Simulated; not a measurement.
# Geometry relaxation of C$_{4}$HSi$_{4}$ (part 1 of 4)

- system: C$_{4}$HSi$_{4}$ (slab, 9 atoms in the cell)
- method: DFT PBE, scalar-relativistic, plane waves, PAW, PAW set soft_1, spin-polarised

The structure derives from an entry of the Crystallography Open Database. The input holds or restrains some coordinates. Forces given for the steps count only the free coordinates. Figures and captions count atoms from 1; the log counts them from 0 in places.

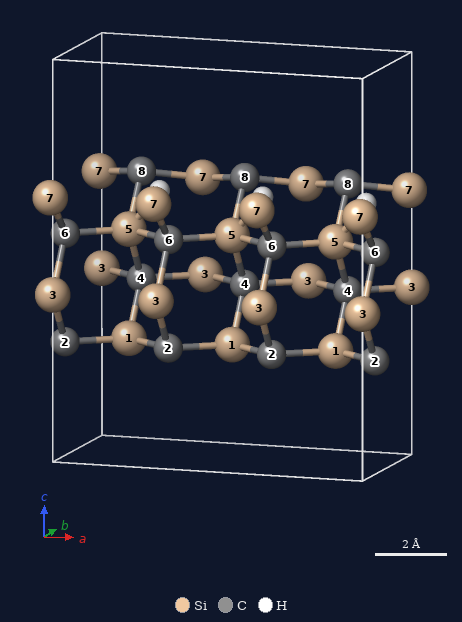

*The starting structure (ball-and-stick view of the 3 × 1 repeat of the cell, with the vacuum cut short, seen slightly off an axis; atoms are numbered from 1 in the order of the input). An atom can appear more than once, as a periodic image.*

## Input
```yaml
crystal:
  lattice:
    - [3.0967389835, 0.0, 0.0]
    - [0.0, 4.3794502696, 0.0]
    - [0.0, 0.0, 20.1332068295]
  atoms:
    - { symbol: Si, position: [0.5, 0.5, 0.198676745] }
    - { symbol: C, position: [0.0, 0.25, 0.198676745] }
    - { symbol: Si, position: [0.0, 0.0, 0.2755829977] }
    - { symbol: C, position: [0.5, 0.75, 0.2755829977] }
    - { symbol: Si, position: [0.5, 0.4971400051, 0.3554907352] }
    - { symbol: C, position: [0.0, 0.2559423864, 0.3541649037] }
    - { symbol: Si, position: [0.0, 0.9498903695, 0.41689525] }
    - { symbol: C, position: [0.5, 0.7547379437, 0.428804358] }
    - { symbol: H, position: [0.8333333333, 1.4214046103, 0.4167762587], spin: 1.0 }
basis:
  ecutwfc: 420
kpoints:
  mp_grid: { grid: [9, 6, 1] }
hamiltonian:
  xc: pbe
  pseudopotentials: { kind: paw, paw: { folder: soft_1 } }
scf:
  occupations: { method: gaussian, width: 0.05 }
output:
  forces: true
  eigenvalues: true
  populations: true
magnetization:
  spin_polarized: true
relax:
  adjacent_minimum: "off"
  f_tol: 0.025
  max_steps: 16
  constraints: [{ sites: [0, 1, 2, 3, 4, 5, 6, 7] }, { sites: [8], fix: xy }]
efield:
  axis: 3
  dipole_correction: true
  ramp_width: 0.04
```

Launched with:
```bash
dft run input.yaml --threads 2 --pin off --max-ram 6144MiB --backend cpu --events-out ev --progress --plain --runs-dir out
```

## Output
```
Engine: dft, x86_64-unknown-linux-gnu
Pseudopotentials: kind: paw
Pseudopotential: Si, paw, valence charge 4, recommended cutoff 420 eV (normal), [file]
Pseudopotential: C, paw, valence charge 4, recommended cutoff 420 eV (normal), [file]
Pseudopotential: H, paw, valence charge 1, recommended cutoff 420 eV (normal), [file]
Functional definition: PBE
  parameter kappa = 0.804
  parameter beta = 0.06672455060314922
  exchange = pbe_x(kappa = kappa, mu = beta*pi^2/3)
  correlation = pbe_c(beta = beta)
Crystal: 9 atoms, lattice volume = 273.047 Å³
Basis set: ecut = 420 eV, 5299 PW (Γ), exchange–correlation on 48×60×270 points (8 copies of the dense FFT grid, shifted against one another)
Bands: 26, of which v1, the nominal top of the filled ones, is band 17 counted from 1 (16 counted from 0)
Symmetry: 1 space group operations
k-points: 28 of 54 (time reversal used)
Non-local potential: Si, projectors of the file, l = 0: 2, l = 1: 2, l = 2: 1
Non-local potential: C, projectors of the file, l = 0: 2, l = 1: 2, l = 2: 1
Non-local potential: H, projectors of the file, l = 0: 2, l = 1: 1
PAW form: soft (Blöchl's): semilocal exchange-correlation on the pseudo side does not see the compensation charge
PAW one-centre angular grid: Si, 110 points (default); XC on 64 Gauss nodes
PAW one-centre angular grid: C, 110 points (default); XC on 64 Gauss nodes
PAW one-centre angular grid: H, 110 points (default); XC on 64 Gauss nodes
Initial density: superposition of atomic densities (neutral atoms: chi_scale 0, normalization atom)
Starting moments: Σ|m| = 1 μB on 1 of 9 sites
Initial wavefunctions: pseudopotential atomic-orbital guess
Functional: x = pbe(κ = 0.804, μ = 0.2195149727645171), c = pbe(β = 0.06672455060314922)
```

A run of the PBE relaxation behind this (9 atoms in its input) took 2.9 min of wall time on 2 threads of Intel Xeon 6975P-C (Granite Rapids), with a peak memory of 0.71 GiB. The host was shared with other jobs. The program was a development build.
